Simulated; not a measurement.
# The (111) face of bcc Cs (12-atom slab): surface electronic structure, part 2 of 2

Aim: the bands that angle-resolved photoemission would see on the (111) face of bcc Cs (12-atom slab), and the vacuum level. Spin–orbit coupling is left out of the bands unless a step names it.

DFT, PBEsol, plane-wave PAW, default files, scalar-relativistic.

So far, work function, upper face (eV): step 3 (relaxing the atoms) 1.98.

### Step 4. Bands by layer

This is the main run. States are solved along the surface zone's path and weighed by where they lie along the normal, since photoemission sees the top layers.

File input.yaml:

```yaml
crystal:
  lattice:
    - [8.5800336829, 0.0, 0.0]
    - [4.2900168415, 7.4305271347, 0.0]
    - [0.0, 0.0, 32.2653124575]
  atoms:
    - { symbol: Cs, position: [0.0, 0.0, 0.7850275265] }
    - { symbol: Cs, position: [0.3333333333, 0.3333333333, 0.7385007689] }
    - { symbol: Cs, position: [0.6666666667, 0.6666666667, 0.6915382231] }
    - { symbol: Cs, position: [0.0, 0.0, 0.6303452159] }
    - { symbol: Cs, position: [0.3333333333, 0.3333333333, 0.581421436] }
    - { symbol: Cs, position: [0.6666666667, 0.6666666667, 0.527140479] }
    - { symbol: Cs, position: [0.0, 0.0, 0.472859521] }
    - { symbol: Cs, position: [0.3333333333, 0.3333333333, 0.418578564] }
    - { symbol: Cs, position: [0.6666666667, 0.6666666667, 0.3696547841] }
    - { symbol: Cs, position: [0.0, 0.0, 0.3084617769] }
    - { symbol: Cs, position: [0.3333333333, 0.3333333333, 0.2614992311] }
    - { symbol: Cs, position: [0.6666666667, 0.6666666667, 0.2149724735] }
kpoints:
  mp_grid: { grid: [6, 6, 1] }
scf:
  occupations: { method: fermi_dirac, width: 0.05 }
  n_extra_bands: 67
hamiltonian:
  xc: pbesol
  pseudopotentials: { kind: paw }
output:
  forces: true
  write_potential: true
  volumetric_format: []
  efg: { contact_densities: true }
  dos:
    projected: true
    de: 0.05
    e_range: [-30, 12]
    method: { smearing: { sigma: 0.15, scheme: gaussian } }
  eigenstates:
    kpoints:
      - [-0.33333333, 0.33333333, 0.0]
      - [-0.375, 0.3125, 0.0]
      - [-0.41666667, 0.29166667, 0.0]
      - [-0.45833333, 0.27083333, 0.0]
      - [0.5, 0.25, 0.0]
      - [0.45833333, 0.22916667, 0.0]
      # [... 30 more points ...]
      - [-0.375, 0.25, 0.0]
      - [-0.35416667, 0.29166667, 0.0]
    e_range: [-8.0, 4.0]
    unfold:
      supercell_matrix: [[1, 0, 0], [0, 1, 0], [0, 0, 1]]
      layers:
        axis: 3
        edges: [0.091001, 0.28498, 0.429991, 0.570009, 0.715019, 0.908998]
```

Launch:

```bash
$ dft run input.yaml --threads 4 --pin off --max-ram 12288MiB --backend cpu --events-out ev --progress --plain --runs-dir out
```

Numbers of over 12 decimals in the logs are rounded to 6 here.

Output:

```text
[...]
Cs: output.efg is read without spin–orbit coupling, which moves field gradients at and beside such atoms by some per cent and up to a factor of two; PAW files take it under magnetization.noncollinear and magnetization.spin_orbit
[...]
Crystal: 12 atoms, lattice volume = 2057.048 Å³
Basis set: ecut = 420 eV, 40169 PW (Γ), exchange–correlation on 120×120×432 points (8 copies of the dense FFT grid, shifted against one another)
Bands: 121, of which v1, the nominal top of the filled ones, is band 54 counted from 1 (53 counted from 0)
Symmetry: 12 space group operations
[...]
k-points: 7 of 36
[...]
SCF iter   1: F=—  HF=-67028.928077 eV  |F-HF|=—  |Δ(HF+E_count)|=         —  Δρ=1.09e-3  dr2=2.18e0  ethr=1.77e-3  ⟨swp⟩=9.9  Hψ=5720  notcnv=0  defer=187
[...]
SCF iter   8: F=-67028.843380 eV  HF=-67028.843380 eV  |F-HF|=1.73e-8  |Δ(HF+E_count)|=   9.40e-8  Δρ=7.18e-7  dr2=3.78e-8  ethr=9.26e-11  ⟨swp⟩=26.9  Hψ=8734  notcnv=0
SCF 1 converged in 8 iterations: F = -67028.843380 eV  dr2 = 3.78e-8
[...]
SCF converged after 8 iterations
Free energy (F): -67028.843380 eV
[...]
Internal energy: -67028.706507 eV  (E = F + TS)
E sigma→0 (E₀):  -67028.774943 eV
Entropy (-TS):   -0.136872 eV (-11.406 meV/atom)
Fermi energy:    0.843844 eV
[...]
--- Forces (eV/Å), atoms counted from 1 ---
  atom   1  Cs    -0.00000000    -0.00000000     0.01241393
  atom   2  Cs    -0.00000000     0.00000000     0.00519775
  atom   3  Cs     0.00000000     0.00000000     0.00060532
  atom   4  Cs    -0.00000000    -0.00000000    -0.01021506
  atom   5  Cs     0.00000000    -0.00000000    -0.02277204
  atom   6  Cs     0.00000000     0.00000000     0.02513514
  atom   7  Cs    -0.00000000    -0.00000000    -0.02513514
  atom   8  Cs    -0.00000000     0.00000000     0.02277204
  atom   9  Cs     0.00000000     0.00000000     0.01021506
  atom  10  Cs    -0.00000000    -0.00000000    -0.00060532
  atom  11  Cs     0.00000000     0.00000000    -0.00519775
  atom  12  Cs     0.00000000     0.00000000    -0.01241393
  max |Σ_I F_I| component: 3.47e-18 eV/Å
--- PAW observables at the nuclei: V_zz in 10²¹ V/m², potentials from the cell's mean, atoms counted from 1 ---
  atom   1  Cs V_zz =    +1.095904   η = 0.0000   by run symmetry: allowed
            electrostatic potential = -9365.339723 V   contact ρ = 1898016.120187 e/Å³
  atom   2  Cs V_zz =    +1.643089   η = 0.0000   by run symmetry: allowed
            electrostatic potential = -9365.608769 V   contact ρ = 1898017.759679 e/Å³
  atom   3  Cs V_zz =    +0.320516   η = 0.0000   by run symmetry: allowed
            electrostatic potential = -9365.712226 V   contact ρ = 1898011.387670 e/Å³
  atom   4  Cs V_zz =    +0.025661   η = 0.0000   by run symmetry: allowed
            electrostatic potential = -9365.757051 V   contact ρ = 1898012.220908 e/Å³
  atom   5  Cs V_zz =    +0.640860   η = 0.0000   by run symmetry: allowed
            electrostatic potential = -9365.752340 V   contact ρ = 1898015.450532 e/Å³
  atom   6  Cs V_zz =    +0.101850   η = 0.0000   by run symmetry: allowed
            electrostatic potential = -9365.745604 V   contact ρ = 1898013.162236 e/Å³
  atom   7  Cs V_zz =    +0.101850   η = 0.0000   by run symmetry: allowed
            electrostatic potential = -9365.745604 V   contact ρ = 1898013.162236 e/Å³
  atom   8  Cs V_zz =    +0.640860   η = 0.0000   by run symmetry: allowed
            electrostatic potential = -9365.752340 V   contact ρ = 1898015.450532 e/Å³
  atom   9  Cs V_zz =    +0.025661   η = 0.0000   by run symmetry: allowed
            electrostatic potential = -9365.757051 V   contact ρ = 1898012.220908 e/Å³
  atom  10  Cs V_zz =    +0.320516   η = 0.0000   by run symmetry: allowed
            electrostatic potential = -9365.712226 V   contact ρ = 1898011.387670 e/Å³
  atom  11  Cs V_zz =    +1.643089   η = 0.0000   by run symmetry: allowed
            electrostatic potential = -9365.608769 V   contact ρ = 1898017.759679 e/Å³
  atom  12  Cs V_zz =    +1.095904   η = 0.0000   by run symmetry: allowed
            electrostatic potential = -9365.339723 V   contact ρ = 1898016.120187 e/Å³
--- Band table (eV; the first three rows and the last of 7) ---
  k-point 0: bands = [... 50 lower, -0.1963, 0.3208, 0.8945, 1.4031, 1.4789, 1.4789, 1.5425, 1.5425, ... 63 higher]
  k-point 1: bands = [... 50 lower, -0.1054, 0.3932, 0.9325, 1.1994, 1.3021, 1.3479, 1.3821, 1.4583, ... 63 higher]
  k-point 2: bands = [... 50 lower, 0.1563, 0.5908, 0.6193, 0.7851, 0.9775, 1.0346, 1.0798, 1.2662, ... 63 higher]
  k-point 6: bands = [... 50 lower, 0.2745, 0.4661, 0.4795, 0.4795, 0.7798, 0.7849, 0.7849, 1.0802, ... 63 higher]
```

It took 4.1 min on 4 threads of AMD EPYC 7R13 (Zen 3), shared host; peak memory 8.3 GiB; 16 min of CPU time.

This step gave:

| Property | Result |
| --- | --- |
| free energy | -67028.8434 eV |
| energy at zero smearing | -67028.7749 eV |
| smearing term TS | 0.1369 eV |
| Fermi energy | 0.8438 eV |
| zero of energy | Fermi level |
| share of occupied states in no projected shell | 0.0039 of the occupied states in the window |
| DOS at the Fermi level | 16.29 states/eV/cell |
| work function, upper face | 1.971 eV |
| work function, lower face | 1.971 eV |

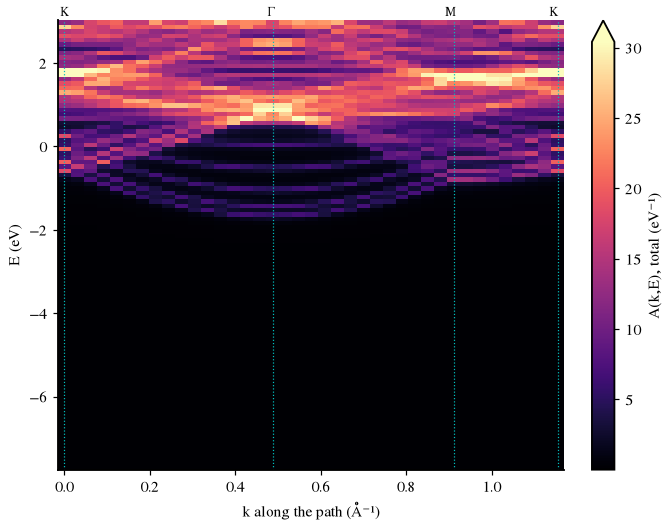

A(k,E), total over k along the path and E. Zero: Fermi level.

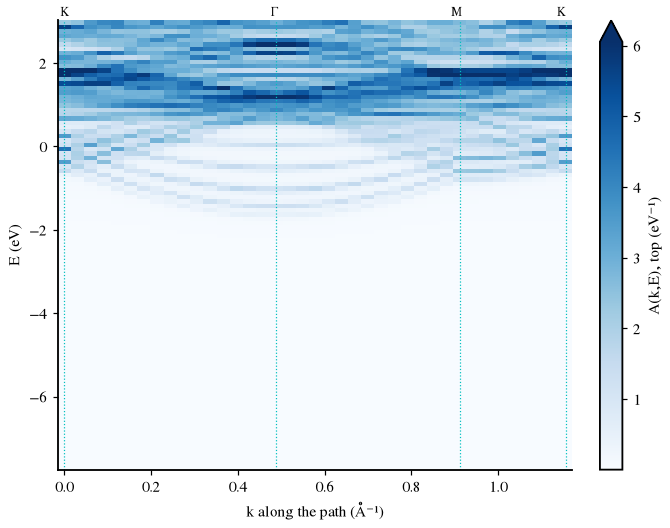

A(k,E), top over k along the path and E. Zero: Fermi level.

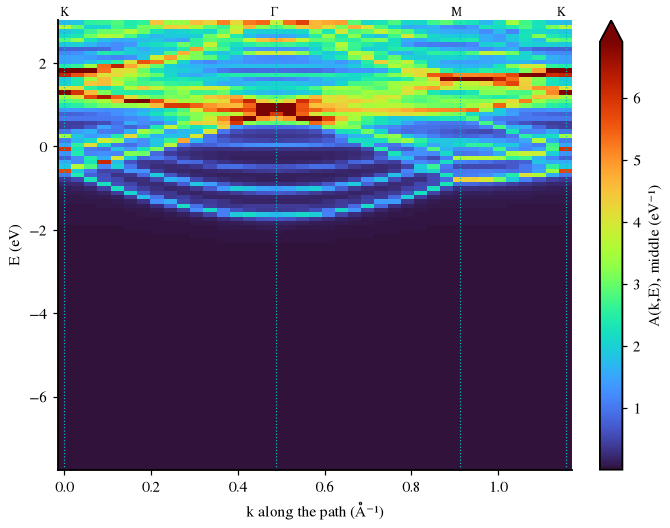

A(k,E), middle over k along the path and E. Zero: Fermi level.

Peaks of A(k,E) at the labelled points: for each region the eleven nearest the zero at most, each over 6 % of that point's highest, and the highest may be left out; weight and spread sum the levels within three half widths or 0.3 eV, so near peaks share levels. Peaks of the spectral function, the first 40 of 99 rows:

| point | weight on | E (eV) | A (1/eV) | weight near the peak | rms spread of levels (eV) |
| --- | --- | --- | --- | --- | --- |
| K | total | -0.56 | 19.91 | 6 | 0.101 |
| K | total | -0.36 | 20.15 | 7 | 0.17 |
| K | total | -0.06 | 20.48 | 4 | 0.129 |
| K | total | 0.26 | 18.84 | 3 | 0.015 |
| K | total | 0.7 | 14.48 | 3 | 0.101 |
| K | total | 0.92 | 11.21 | 7 | 0.176 |
| K | total | 1.04 | 22.73 | 8 | 0.14 |
| K | total | 1.36 | 30.68 | 9 | 0.1 |
| K | total | 1.52 | 19.24 | 17 | 0.204 |
| K | total | 1.72 | 37.38 | 13 | 0.105 |
| K | total | 1.8 | 43.94 | 14 | 0.128 |
| K | top | -0.56 | 1.631 | 0.749 | 0.092 |
| K | top | -0.36 | 3.495 | 0.991 | 0.175 |
| K | top | -0.06 | 4.502 | 0.84 | 0.119 |
| K | top | 0.26 | 3.667 | 0.577 | 0.014 |
| K | top | 0.7 | 4.406 | 0.87 | 0.095 |
| K | top | 0.92 | 2.438 | 1.694 | 0.19 |
| K | top | 1.04 | 4.294 | 1.418 | 0.139 |
| K | top | 1.36 | 4.449 | 1.719 | 0.118 |
| K | top | 1.52 | 5.675 | 2.869 | 0.179 |
| K | top | 1.72 | 6.979 | 2.695 | 0.125 |
| K | top | 1.82 | 7.339 | 2.269 | 0.105 |
| K | middle | -0.58 | 6.229 | 1.151 | 0.071 |
| K | middle | -0.38 | 1.567 | 1.151 | 0.071 |
| K | middle | -0.06 | 6.008 | 1.124 | 0.116 |
| K | middle | 0.26 | 3.449 | 0.548 | 0.015 |
| K | middle | 0.7 | 1.288 | 0.323 | 0.107 |
| K | middle | 1.04 | 4.329 | 1.847 | 0.133 |
| K | middle | 1.28 | 7.243 | 2.423 | 0.132 |
| K | middle | 1.34 | 6.668 | 1.931 | 0.086 |
| K | middle | 1.8 | 11.19 | 2.514 | 0.083 |
| K | middle | 2.18 | 2.015 | 0.316 | 0.06 |
| K | middle | 2.5 | 3.704 | 0.947 | 0.08 |
| Γ | total | -1.66 | 6.806 | 2 | 0.115 |
| Γ | total | -1.44 | 6.722 | 2 | 0.115 |
| Γ | total | -1.04 | 6.728 | 1 | 0 |
| Γ | total | -0.52 | 6.732 | 1 | 0 |
| Γ | total | 0.06 | 6.895 | 1 | 0 |
| Γ | total | 0.7 | 24.35 | 14 | 0.128 |
| Γ | total | 0.9 | 40.47 | 17 | 0.152 |

The DOS has structure finer than the step of the table below, so its rows give means over 2 eV, whole bins alone (the curve runs from -26.2 to 3.42 eV). Peaks (eV: height): total -23.9: 62.2, -10.7: 170; Cs 5p -10.7: 169; Cs 6s 0.1: 15.1; Cs 6p* 1.7: 42.3; Cs 5s -23.9: 61.9.

* holds the states left over by the projection beside any projected weight of its own. DOS against E, zero at the Fermi level; means over each step; values in states/eV/cell:

| E (eV) | total | Cs 5p | Cs 6s | Cs 6p* | Cs 5s |
| --- | --- | --- | --- | --- | --- |
| -24 | 12.0 | 2.9e-4 | 0.0501 | 0 | 11.9 |
| -22 | 0 | 0 | 0 | 0 | 0 |
| -20 | 0 | 0 | 0 | 0 | 0 |
| -18 | 0 | 0 | 0 | 0 | 0 |
| -16 | 0 | 0 | 0 | 0 | 0 |
| -14 | 0 | 0 | 0 | 0 | 0 |
| -12 | 3.21 | 3.20 | 0.0104 | 2.4e-4 | 0 |
| -10 | 32.8 | 32.7 | 0.134 | 0.00248 | 0 |
| -8 | 0 | 0 | 0 | 0 | 0 |
| -6 | 0 | 0 | 0 | 0 | 0 |
| -4 | 0 | 0 | 0 | 0 | 0 |
| -2 | 1.21 | 0 | 1.19 | 0.0242 | 0 |
| 0 | 16.0 | 0 | 8.78 | 7.20 | 0 |
| 2 | 33.6 | 0 | 1.02 | 32.5 | 0 |

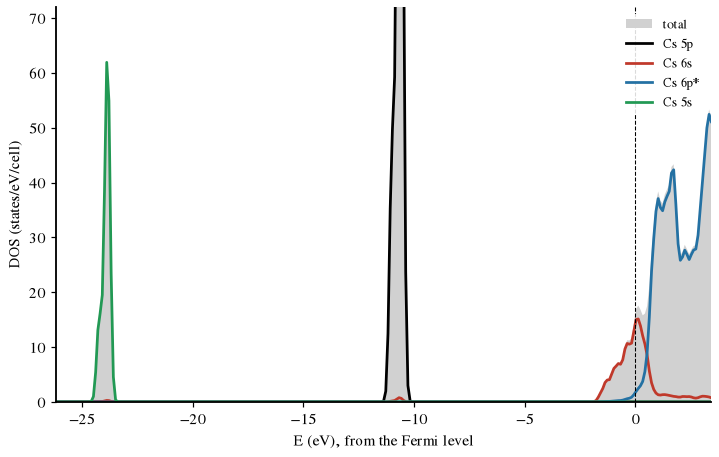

DOS, plotted against E. The peaks of deep states run off the scale.

This run's widths, added to any smearing of the DOS itself: Gaussian 0.3 eV, Lorentzian 0.1 eV plus 0.05 an eV of depth. Table of intensity by binding energy, zero at the Fermi level; values in % of the maximum within 13 eV:

| binding energy (eV) | 21.2 eV | 40.8 eV | 400 eV | 1486.7 eV | 5414.7 eV |
| --- | --- | --- | --- | --- | --- |
| 0.0 | 0.156 | 0.448 | 1.02 | 0.891 | 1.15 |
| 2.5 | 0.199 | 0.211 | 0.237 | 0.231 | 0.243 |
| 5.0 | 0.410 | 0.423 | 0.445 | 0.439 | 0.449 |
| 7.5 | 1.30 | 1.31 | 1.35 | 1.34 | 1.35 |
| 10.0 | 27.2 | 25.2 | 27.3 | 27.7 | 27.8 |
| 12.5 | - | 4.77 | 4.40 | 4.29 | 4.29 |
| 15.0 | - | 0.795 | 0.876 | 0.849 | 0.890 |
| 17.5 | - | 0.336 | 0.565 | 0.530 | 0.614 |
| 20.0 | - | 0.240 | 0.878 | 0.794 | 1.02 |
| 22.5 | - | 0.598 | 4.93 | 4.41 | 5.96 |
| 25.0 | - | 0.986 | 7.84 | 6.79 | 9.14 |

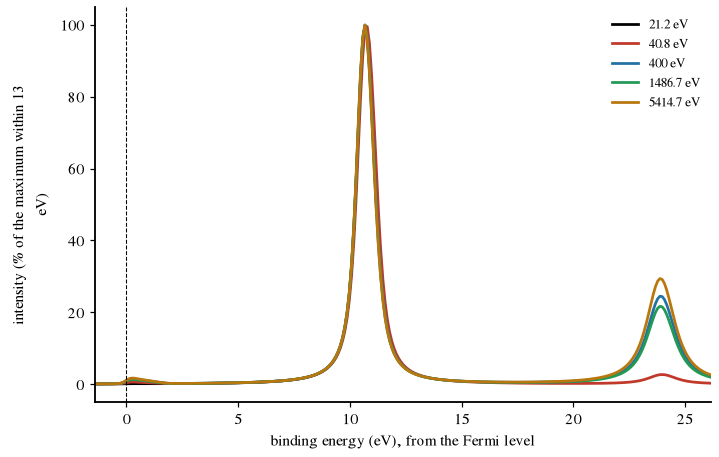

Intensity against binding energy.

Maxima picked by a test of local sharpness, so broad peaks and shoulders can be missing; peaks within 0.45 eV of a curve's cut are left out. Valence peaks, by row:

| photon energy (eV) | binding energy (eV) | height (% of the maximum within 13 eV) | main shell | its share (%) |
| --- | --- | --- | --- | --- |
| 21.2 | 10.7 | 100 | Cs 5p | 100 |
| 40.8 | 10.75 | 100 | Cs 5p | 99.98 |
| 400 | 23.9 | 24.56 | Cs 5s | 99.66 |
| 400 | 10.7 | 100 | Cs 5p | 99.9 |
| 1487 | 23.9 | 21.74 | Cs 5s | 99.62 |
| 1487 | 10.65 | 100 | Cs 5p | 99.92 |
| 5415 | 23.9 | 29.47 | Cs 5s | 99.71 |
| 5415 | 10.65 | 100 | Cs 5p | 99.89 |

The planar mean, electrostatic potential oscillates, so the rows of the table below give means over windows of 2 Å about each position, cut where the curve ends. Its maxima inside the range that stand out by 2 % of the span (Å: eV): 8.7: -0.981, 10.9: 0.0207, 14.5: -0.505, 16.1: -0.503, 17.8: -0.505, 21.4: 0.0207, 23.6: -0.981. Its minima: 7.8: -1.27, 9.1: -1.11, 12.7: -0.899, 15.2: -0.647, 17.0: -0.647, 19.6: -0.899, 23.2: -1.11, 24.5: -1.27.

From the Fermi level. The planar mean, electrostatic potential by z; means over each step:

| z (Å) | planar mean, electrostatic potential (eV) |
| --- | --- |
| 0 | 1.97 |
| 2 | 1.97 |
| 4 | 1.89 |
| 6 | 0.557 |
| 8 | -1.07 |
| 10 | -0.615 |
| 12 | -0.594 |
| 14 | -0.625 |
| 16 | -0.582 |
| 18 | -0.607 |
| 20 | -0.683 |
| 22 | -0.484 |
| 24 | -1.09 |
| 26 | 0.212 |
| 28 | 1.86 |
| 30 | 1.97 |
| 32 | 1.97 |

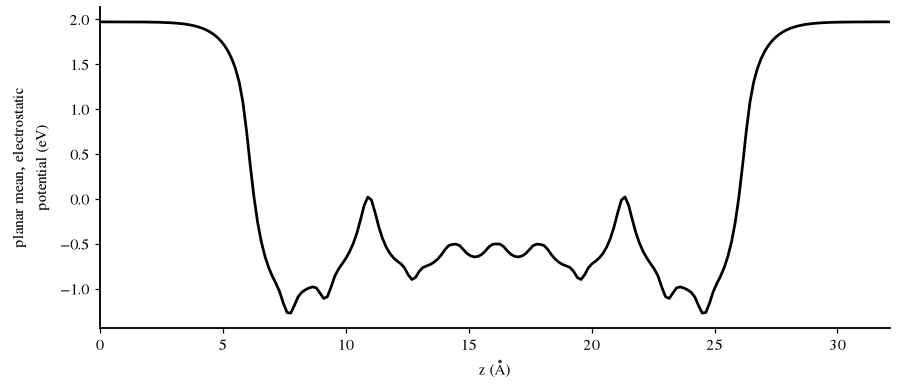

Planar mean, electrostatic potential against z.

The broadened DOS, unweighted empty DOS by E, zero at the Fermi level; read off at these points:

| E (eV) | broadened DOS, unweighted empty DOS (states/eV/cell) |
| --- | --- |
| -0.750 | 0.00606 |
| -0.500 | 0.213 |
| -0.250 | 2.22 |
| 0.000 | 8.47 |
| 0.250 | 15.0 |
| 0.500 | 20.0 |
| 0.750 | 27.7 |
| 1.000 | 34.6 |
| 1.250 | 37.5 |
| 1.500 | 39.1 |
| 1.575 | 39.1 |
| 1.750 | 37.0 |
| 2.000 | 31.3 |
| 2.250 | 28.3 |
| 2.500 | 28.5 |
| 2.750 | 32.1 |

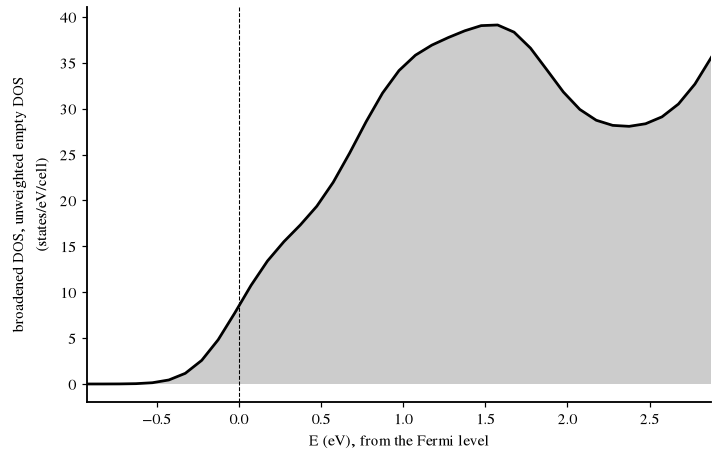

Broadened DOS, unweighted empty DOS, plotted against E.

The spectra weight each projected shell by its atomic cross section (Dirac–Hartree–Slater) and angular factor, for linear light with the analyser at 54.7° from the polarisation. Broadening, on top of any smearing of the DOS itself: a Gaussian of 0.3 eV and a Lorentzian of 0.1 eV plus 0.05 times the binding energy (full widths), Fermi edge at 300 K. Each atom is damped by exp[−depth/(λ cos θ)], θ = 0° from the normal, λ from the universal curve. Curves are cut 10 eV under the photon energy, above any shell that the free atom's threshold puts out of reach, or at the lower edge of the window: 11.2 eV at 21.2 eV, 26.2 eV at 40.8 eV, 26.2 eV at 400 eV, 26.2 eV at 1486.7 eV and 26.2 eV at 5414.7 eV. A star in tables and legends marks shells that hold the states left over by the projection (0.4 % of the filled ones), a stand-in for orbitals that the files don't project on. Dipole terms alone, which is rough above 3 keV; no background, satellites or final-state effects.

How the area divides among the shells (%):

| shell | 21.2 eV | 40.8 eV | 400 eV | 1486.7 eV | 5414.7 eV |
| --- | --- | --- | --- | --- | --- |
| Cs 5s | 0.0 | 4.1 | 28.4 | 26.1 | 32.4 |
| Cs 5p | 99.9 | 95.5 | 70.7 | 73.1 | 66.6 |

Regions along c: top from 23.1 to 29.3 Å, middle from 13.9 to 18.4 Å.

The largest force component on a free atom is 0.012 eV/Å, so the atoms are at rest for these settings too. At the Fermi level the DOS is 16.29 states/eV a cell, and on the broadened curves Cs 6s holds 89 % of the total there.

### Step 5. Results

```yaml
work_function: 1.97 eV
```

The Fermi level of the (111) face of bcc Cs (12-atom slab) lies 1.97 eV below the vacuum. Only the strongest levels a point were stored, too few to count surface states. At 21.2 eV the valence spectrum has its highest listed peak within 10.8 eV at 10.7 eV (Cs 5p). At 1486.7 eV the valence spectrum has its highest listed peak within 13 eV at 10.7 eV (Cs 5p). The shell named is the one with most of the intensity, cross sections included, not always the one with most states there. Spin–orbit coupling is left out, which matters for the heavy atoms here.

[Logs are printed without paths, hosts, clocks, repeated set-up lines and the standing remarks that a program may print on its own settings, such as how far it seeks lower states.]

[Hosts, paths, dates, database ids (printed as entryN), source tags and the programs' standing remarks are cut or masked in the printed files.]

[Maps of the electrostatic potential energy from the program leave out the sawtooth potential of an applied field or a dipole correction, so their vacuum need not be flat; work functions include it.]
